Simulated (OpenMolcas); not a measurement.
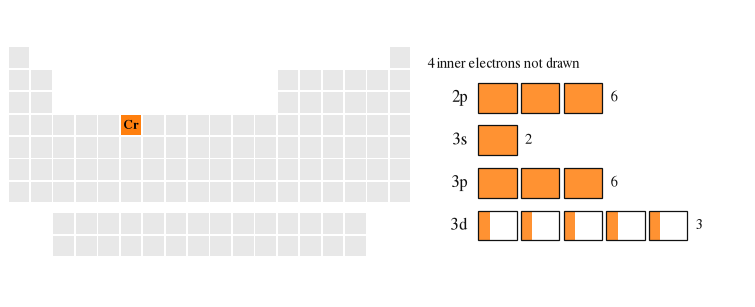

*Left, the place of chromium in the periodic table; right, the outer shells of the leading configuration of the lowest level: a box for each of the 2l + 1 orbitals, shaded by the share of the shell that is filled, with the electron count at the right.*

Multiconfigurational calculation, with input and output: Cr³⁺

- system: Cr³⁺, among 6 point charges of −2 e at 2.13 Å, octahedron (Oh), whose field is part of the energies.
- method: state-averaged SS-CASPT2, IPEA shift 0.25, imaginary shift 0.1 hartree, closed shells 3s 3p correlated, active space 3 electrons in the shell 3d, basis ANO-RCC-VDZP, DKH2 scalar Hamiltonian, spin-orbit coupling by RASSI with atomic mean-field integrals (OpenMolcas)

Input file:
```
&GATEWAY
Coord
1

Cr 0.0 0.0 0.0
Basis=ANO-RCC-VDZP
Group=XYZ
NoMove
AngMom=0.0 0.0 0.0
AMFI
XField
3 Angstrom 0
2.130000 0.000000 0.000000 -2.000000
0.000000 2.130000 0.000000 -2.000000
0.000000 0.000000 2.130000 -2.000000
&SEWARD
&RASSCF
FileOrb=start.orb
Symmetry=1
Spin=4
nActEl=3 0 0
Inactive=3 6
Ras2=5 0
CIRoot=10 10 1
SDav=10
CIMx=300
Iter=120 100
PrWF=0.3
OrbListing=Nothing
MaxOrb=0
>>> COPY $Project.JobIph JOB001
&RASSCF
FileOrb=start.orb
Symmetry=1
Spin=2
nActEl=3 0 0
Inactive=3 6
Ras2=5 0
CIRoot=40 40 1
SDav=40
CIMx=300
Iter=120 100
PrWF=0.3
OrbListing=Nothing
MaxOrb=0
>>> COPY $Project.JobIph JOB002
&RASSI
NrOfJobIphs=2 10 40
1 2 3 4 5 6 7 8 9 10
1 2 3 4 5 6 7 8 9 10 11 12 13 14 15 16 17 18 19 20 21 22 23 24 25 26 27
28 29 30 31 32 33 34 35 36 37 38 39 40
IphNames
JOB001
JOB002
EJob
SpinOrbit
DIPRint=1.0
SOCoupling=1000.0
Subsets=2
Property=9
'ANGMOM' 1 'ANGMOM' 2 'ANGMOM' 3 'MLTPL  1' 1 'MLTPL  1' 2 'MLTPL  1' 3
'AMFI' 1 'AMFI' 2 'AMFI' 3
SOProperty=3
'ANGMOM' 1 'ANGMOM' 2 'ANGMOM' 3
>>> COPY JOB001 $Project.JobIph
&CASPT2
Multistate=10 1 2 3 4 5 6 7 8 9 10
NoMult
Frozen=2 3
IPEA=0.25
Imaginary=0.1
MaxIter=60
WThr=0.0 0.3 0.05
PrWF=0.5
NoMix
>>> COPY JOB002 $Project.JobIph
&CASPT2
Multistate=40 1 2 3 4 5 6 7 8 9 10 11 12 13 14 15 16 17 18 19 20 21 22
23 24 25 26 27 28 29 30 31 32 33 34 35 36 37 38 39 40
NoMult
Frozen=2 3
IPEA=0.25
Imaginary=0.1
MaxIter=60
WThr=0.0 0.3 0.05
PrWF=0.5
NoMix
```

The file start.orb holds starting orbitals from an earlier step. A driver script formed the levels outside the program, from RASSI's spin-orbit matrix and the CASPT2 energies (for multi-state variants, the effective Hamiltonian), averaged over the components of each term or state. The log and the time are those of the CASPT2 step.

Run as:
```bash
OMP_NUM_THREADS=1 MOLCAS_MEM=1689 MOLCAS_PROJECT=a pymolcas a.inp > a.log  # once for each step of the input, in one work folder
```

Log (extracts):
```
--- CASPT2 ---
Orbital specifications:
      -----------------------

      Symmetry species                           1   2
                                                ag  au
      Frozen orbitals                            2   3
      Inactive orbitals                          1   3
      Active orbitals                            5   0
      Secondary orbitals                         7  13
      Deleted orbitals                           0   0
      Number of basis functions                 15  19
Type of calculation                        SS-CASPT2
      Fock operator                              state-specific
      IPEA shift                                 0.25
      Real shift                                 0.00
      Imaginary shift                            0.10
      The input orbitals will be transformed to quasi-canonical
Reference energy:       -1056.7260899150
      E2 (Non-variational):      -0.2566097380
      Shift correction:          -0.0000813261
      E2 (Variational):          -0.2566910641
      Total energy:           -1056.9827809791
      Residual norm:              0.0000004600
      Reference weight:           0.95900
      Contributions to the CASPT2 correlation energy
      Active & Virtual Only:         -0.0165368723
      One Inactive Excited:          -0.1115573882
      Two Inactive Excited:          -0.1285154775
Reference energy:       -1056.7093187358
      E2 (Non-variational):      -0.2571841636
      Shift correction:          -0.0000828154
      E2 (Variational):          -0.2572669790
      Total energy:           -1056.9665857147
      Residual norm:              0.0000001495
      Reference weight:           0.95862
      Contributions to the CASPT2 correlation energy
      Active & Virtual Only:         -0.0163128484
      One Inactive Excited:          -0.1120516426
      Two Inactive Excited:          -0.1288196727
::    CASPT2 Root  1     Total energy:  -1056.98278098
::    CASPT2 Root  2     Total energy:  -1056.96658571
::    CASPT2 Root  3     Total energy:  -1056.96665866
::    CASPT2 Root  4     Total energy:  -1056.96439125
::    CASPT2 Root  5     Total energy:  -1056.95249758
::    CASPT2 Root  6     Total energy:  -1056.95222136
::    CASPT2 Root  7     Total energy:  -1056.95320599
::    CASPT2 Root  8     Total energy:  -1056.89632762
::    CASPT2 Root  9     Total energy:  -1056.89632704
::    CASPT2 Root 10     Total energy:  -1056.89653869
--- CASPT2 ---
Orbital specifications:
      -----------------------

      Symmetry species                           1   2
                                                ag  au
      Frozen orbitals                            2   3
      Inactive orbitals                          1   3
      Active orbitals                            5   0
      Secondary orbitals                         7  13
      Deleted orbitals                           0   0
      Number of basis functions                 15  19
Type of calculation                        SS-CASPT2
      Fock operator                              state-specific
      IPEA shift                                 0.25
      Real shift                                 0.00
      Imaginary shift                            0.10
      The input orbitals will be transformed to quasi-canonical
Reference energy:       -1056.6376078280
      E2 (Non-variational):      -0.2678161690
      Shift correction:          -0.0001007856
      E2 (Variational):          -0.2679169545
      Total energy:           -1056.9055247826
      Residual norm:              0.0000003350
      Reference weight:           0.95518
      Contributions to the CASPT2 correlation energy
      Active & Virtual Only:         -0.0209741106
      One Inactive Excited:          -0.1158574047
      Two Inactive Excited:          -0.1309846537
Reference energy:       -1056.6376078280
      E2 (Non-variational):      -0.2679881304
      Shift correction:          -0.0001009720
      E2 (Variational):          -0.2680891023
      Total energy:           -1056.9056969304
      Residual norm:              0.0000003383
      Reference weight:           0.95512
      Contributions to the CASPT2 correlation energy
      Active & Virtual Only:         -0.0209749620
      One Inactive Excited:          -0.1160270750
      Two Inactive Excited:          -0.1309860934
::    CASPT2 Root  1     Total energy:  -1056.90552478
::    CASPT2 Root  2     Total energy:  -1056.90569693
::    CASPT2 Root  3     Total energy:  -1056.90280995
::    CASPT2 Root  4     Total energy:  -1056.90281314
::    CASPT2 Root  5     Total energy:  -1056.90281161
::    CASPT2 Root  6     Total energy:  -1056.89943511
::    CASPT2 Root  7     Total energy:  -1056.89296419
::    CASPT2 Root  8     Total energy:  -1056.89271840
::    CASPT2 Root  9     Total energy:  -1056.89297269
::    CASPT2 Root 10     Total energy:  -1056.87669054
::    CASPT2 Root 11     Total energy:  -1056.87733967
::    CASPT2 Root 12     Total energy:  -1056.87723752
::    CASPT2 Root 13     Total energy:  -1056.87643786
::    CASPT2 Root 14     Total energy:  -1056.87642055
::    CASPT2 Root 15     Total energy:  -1056.87649645
::    CASPT2 Root 16     Total energy:  -1056.86985467
::    CASPT2 Root 17     Total energy:  -1056.87013220
::    CASPT2 Root 18     Total energy:  -1056.86101427
::    CASPT2 Root 19     Total energy:  -1056.86042605
::    CASPT2 Root 20     Total energy:  -1056.86051566
::    CASPT2 Root 21     Total energy:  -1056.85351811
::    CASPT2 Root 22     Total energy:  -1056.85375770
::    CASPT2 Root 23     Total energy:  -1056.85393684
::    CASPT2 Root 24     Total energy:  -1056.85409967
::    CASPT2 Root 25     Total energy:  -1056.85392434
::    CASPT2 Root 26     Total energy:  -1056.85258000
::    CASPT2 Root 27     Total energy:  -1056.83589919
::    CASPT2 Root 28     Total energy:  -1056.83595208
::    CASPT2 Root 29     Total energy:  -1056.80582729
::    CASPT2 Root 30     Total energy:  -1056.80308279
```

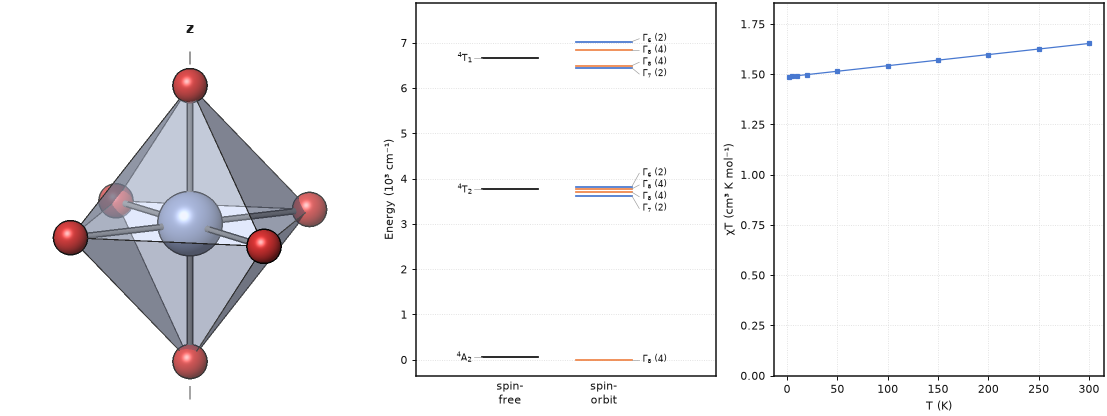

*Cr³⁺ (3d³) among 6 point charges of −2 e at 2.13 Å, arranged as: octahedron (Oh), with its levels and susceptibility. Labels give the representation in O, Td, D4 or D3 as the site allows (double group for half-integer spin) where it could be assigned and, in brackets, the degeneracy; spin-free states, where drawn, share the zero of the spin-orbit levels. Powder susceptibility by Van Vleck's formula.*

The ground level is Γ₈, 4-fold degenerate, 100 % from states of spin multiplicity 4. The next level lies at 3,620 cm⁻¹ (Γ₇). The lowest spin-free state is ⁴A₂, from the free-ion F term; of the same spin there follow at 3,710 cm⁻¹ (⁴T₂) and 6,610 cm⁻¹ (⁴T₁) above it. χT is 1.49 cm³ K mol⁻¹ at 2 K and 1.65 at 300 K, an effective moment of 3.64 μB.

Results in brief:

- outcome: converged; degenerate states are split by up to 498 cm⁻¹
- energy of the lowest spin-free term: −1056.98278 hartree
- energy of the lowest spin-orbit level: −1056.98301 hartree
- CASPT2 correlation energy: −0.2567 hartree
- largest spread among components of a term: 497.6 cm⁻¹
- lowest reference weight: 0.949
- hardware: 1 thread of Arm Neoverse V1, 24 GiB of memory available, shared host
- wall time: 3.2 s

Remarks:

The components of ⁴T2, which symmetry makes degenerate, are split by 498 cm⁻¹ in CASPT2, and those of 8 more by over 50 cm⁻¹. This is an artefact; the levels of such states rest on averages and are uncertain by about as much. Limits: point charges lack covalency, field too small at true ligand charges.
